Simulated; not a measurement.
# The false plateau in GW convergence: HfSiO4 (Hafnon), part 2 of 2

Aim: vary empty bands and screening cutoff apart and together in G0W0 on HfSiO4 (Hafnon).

G0W0 on PBE, plane waves, PAW; PAW set soft_1. Known limits of the many-body steps: not at the basis limit; no spin-orbit coupling.

So far. Step 7 (537 empty bands, screening to 150 eV): The G0W0 gap on the mesh is 7.524 eV.

### Step 8. 954 empty bands, screening to 220 eV

The input, input.yaml:

```yaml
crystal:
  lattice:
    - [-3.28625, 3.28625, 2.9816]
    - [3.28625, -3.28625, 2.9816]
    - [3.28625, 3.28625, -2.9816]
  atoms:
    - { symbol: Hf, position: [0.75, 0.25, 0.5] }
    - { symbol: Hf, position: [0.0, 0.0, 0.0] }
    - { symbol: Si, position: [0.25, 0.75, 0.5] }
    - { symbol: Si, position: [0.5, 0.5, 0.0] }
    - { symbol: O, position: [0.1353, 0.3198, 0.8155] }
    - { symbol: O, position: [0.0698, 0.7543, 0.6845] }
    - { symbol: O, position: [0.5043, 0.3198, 0.1845] }
    - { symbol: O, position: [0.0698, 0.3853, 0.3155] }
    - { symbol: O, position: [0.6147, 0.9302, 0.6845] }
    - { symbol: O, position: [0.6802, 0.8647, 0.1845] }
    - { symbol: O, position: [0.2457, 0.9302, 0.3155] }
    - { symbol: O, position: [0.6802, 0.4957, 0.8155] }
kpoints:
  mp_grid: { grid: [4, 4, 4] }
hamiltonian:
  xc: pbe
  pseudopotentials: { kind: paw, paw: { folder: soft_1 } }
scf:
  occupations: { method: fixed }
gw:
  n_empty_bands: 954
  ecut_chi: 220
  qp_bands: [v4, c4]
  qp_kpoints: band_edges
  screening: { model: contour_deformation }
```

Run with:

```console
$ dft run input.yaml --threads 3 --pin off --max-ram 92160MiB --backend cuda --events-out ev --progress --plain --runs-dir out --devices 1 --max-vram 13GiB
```

Numbers of over 12 decimals in the logs are rounded to 6 here.

The log of the run:

```text
GPUs: using 1 of 1 available (devices: 1).
[...]
GPU FFT provider: cuFFT
GPU libraries: cuBLAS 13.8.2, cuFFT 12.4.0, cuSOLVER 12.3.4
Crystal: 12 atoms, lattice volume = 128.798 Å³
Basis set: ecut = 420 eV, 2513 PW (Γ)
Bands: 66, of which v1, the nominal top of the filled ones, is band 54 counted from 1 (53 counted from 0)
Symmetry: 16 space group operations
[...]
k-points: 13 of 64
[...]
0    58     15.7424   -12.6111    -5.0463   -18.6868  0.8183    16.7811    16.7717  root
[...]
11    55     15.3171   -11.9958    -4.8741   -17.8378  0.8140    16.2937    16.2850  root
    11    56     15.3171   -11.9958    -4.8741   -17.8378  0.8140    16.2937    16.2850  root
    11    57     16.1319   -12.3724    -5.1350   -18.5535  0.8164    17.1882    17.1780  root
    11    58     16.1319   -12.3724    -5.1350   -18.5535  0.8164    17.1882    17.1780  root
[key lines of the parts left out:]
SCF converged after 10 iterations
Free energy (F): -37273.374948 eV
Fermi energy:    9.442400 eV
```

Wall time 67 s (1 × NVIDIA H100 80GB HBM3 (shared by 6 runs) with 3 threads of AMD EPYC 7R13 (Zen 3), shared host); peak memory 3.7 GiB; 2 min of CPU time.

The G0W0 gap on the mesh is 7.588 eV.

### Step 9. 292 empty bands, screening to 300 eV

Edit input.yaml of step 8 so:

```diff
@@ -26,4 +26,4 @@
 gw:
-  n_empty_bands: 954
-  ecut_chi: 220
+  n_empty_bands: 292
+  ecut_chi: 300
   qp_bands: [v4, c4]
```

The log of the run:

```text
GPUs: using 1 of 1 available (devices: 1).
[...]
GPU FFT provider: cuFFT
GPU libraries: cuBLAS 13.8.2, cuFFT 12.4.0, cuSOLVER 12.3.4
Crystal: 12 atoms, lattice volume = 128.798 Å³
Basis set: ecut = 420 eV, 2513 PW (Γ)
Bands: 66, of which v1, the nominal top of the filled ones, is band 54 counted from 1 (53 counted from 0)
Symmetry: 16 space group operations
[...]
k-points: 13 of 64
[...]
0    58     15.7424   -12.6111    -4.6802   -18.6868  0.8191    17.1558    17.1378  root
[...]
11    55     15.3171   -11.9958    -4.5343   -17.8378  0.8146    16.6411    16.6248  root
    11    56     15.3171   -11.9958    -4.5343   -17.8378  0.8146    16.6411    16.6248  root
    11    57     16.1319   -12.3724    -4.7736   -18.5535  0.8173    17.5585    17.5394  root
    11    58     16.1319   -12.3724    -4.7736   -18.5535  0.8173    17.5585    17.5394  root
[key lines of the parts left out:]
SCF converged after 10 iterations
Free energy (F): -37273.374948 eV
Fermi energy:    9.442400 eV
```

It took 40 s on 1 × NVIDIA H100 80GB HBM3 (shared by 6 runs) with 3 threads; peak memory 5.9 GiB.

The G0W0 gap on the mesh is 7.562 eV.

### Step 10. The grid

Start PBE, 4×4×4 mesh. Times are wall times on 1 × NVIDIA H100 80GB HBM3 (shared by 6 runs) with 3 threads of AMD EPYC 7R13 (Zen 3), shared host, good to a factor of about two.

| cutoff (eV) | plane waves at q = 0 | bands summed | gap (eV) | Σc valence (eV) | Σc conduction (eV) | time |
| --- | --- | --- | --- | --- | --- | --- |
| 50 | 103 | 157 | 7.673 | 5.01 | -4.22 | 17 s |
| 50 | 103 | 591 | 7.422 | 4.78 | -4.70 | 36 s |
| 100 | 297 | 346 | 7.462 | 4.82 | -4.62 | 31 s |
| 100 | 297 | 1573 | 7.401 | 4.65 | -4.85 | 2.2 min |
| 150 | 537 | 157 | 7.651 | 5.19 | -4.07 | 19 s |
| 150 | 537 | 591 | 7.524 | 4.62 | -4.76 | 54 s |
| 220 | 951 | 1008 | 7.588 | 4.45 | -4.86 | 67 s |
| 300 | 1513 | 346 | 7.562 | 4.80 | -4.54 | 40 s |

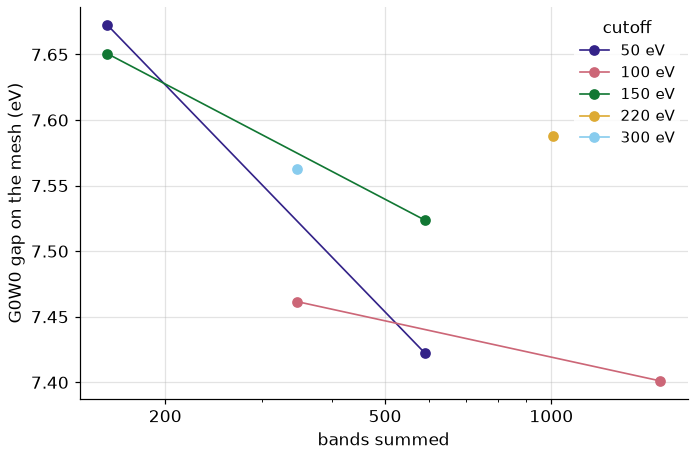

The gap against bands, one line for each screening cutoff.

### Step 11. What came out

- 157 bands, 50 eV: 7.673 eV
- 591 bands, 50 eV: 7.422 eV
- 346 bands, 100 eV: 7.462 eV
- 1573 bands, 100 eV: 7.401 eV
- 157 bands, 150 eV: 7.651 eV
- 591 bands, 150 eV: 7.524 eV
- 1008 bands, 220 eV: 7.588 eV
- 346 bands, 300 eV: 7.562 eV
- estimated limit along the diagonal: 7.68 eV
- mesh and start: 4×4×4, PBE

**Reading.** At 50 eV, going from 157 to 591 bands moves the gap by −0.25 eV. At 100 eV, going from 346 to 1573 bands moves the gap by −0.06 eV. At 150 eV, going from 157 to 591 bands moves the gap by −0.13 eV. At 157 bands, raising the cutoff from 50 to 150 eV moves it by −0.02 eV. At 591 bands, raising the cutoff from 50 to 150 eV moves it by +0.10 eV. At 346 bands, raising the cutoff from 100 to 300 eV moves it by +0.10 eV. Along the diagonal, where both rise together, the two highest rungs point to 7.68 eV. Gaps are over the mesh's points; an edge off the mesh would be missed. A low cutoff hides what high bands add, so a band series at one cutoff can look settled before the gap is. The many-body steps are scalar-relativistic: spin-orbit coupling is not in them.

[Paths, hosts, dates, memory and timing lines, banners, echoed tables and standing remarks are left out of the program output.]

[Logs are printed without paths, hosts, clocks, repeated set-up lines and the standing remarks that a program may print on its own settings, such as how far it seeks lower states.]

[Runs of the session that timed out or met a known fault of the program may be left out.]

[Cells called generated may have been cut or substituted from an entry of the Crystallography Open Database or the Materials Project.]

[Hosts, paths, dates, database ids (printed as entryN), source tags and the programs' standing remarks are cut or masked in the printed files.]
